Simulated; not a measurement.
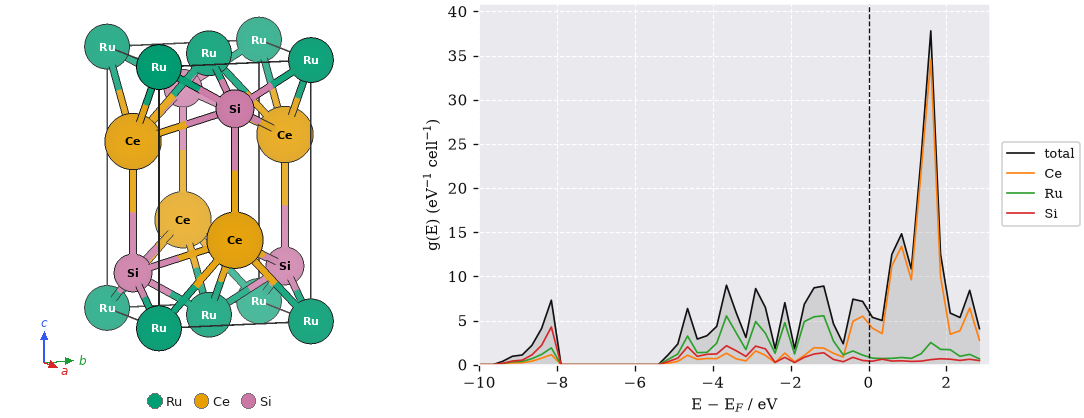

Density of states, beside the structure. Energies are counted from the Fermi level. The partial curves are projected on Löwdin-orthogonalised atomic shells.

Structure: CeSiRu, space group P4/nmm (No. 129), 6 atoms in the cell, a database entry, rescaled.

Method: DFT with r2SCAN, PAW plane waves, spin-polarised, 4×4×3 k mesh, 500 eV cutoff.

Metal or insulator, and how many states lie at the Fermi level?

It is a metal. The density of states at the Fermi level is about 6.3 per eV and cell (mean within 0.25 eV), or 1 per atom.

Where is the tallest peak in the window, and which states make it?

The tallest peak in the window is at 1.6 eV; by projected weight it is Ce almost alone.

What carries the states at the Fermi level?

By projected weight, the states within 0.3 eV of the Fermi level are Ce (80 %) and Ru (15 %).

This magnetic state lies 8 meV an atom above the lowest one found.

Run time: the run behind this (6 atoms in its input) took 85 s of wall time on one thread (processor not recorded). The program was a development build.
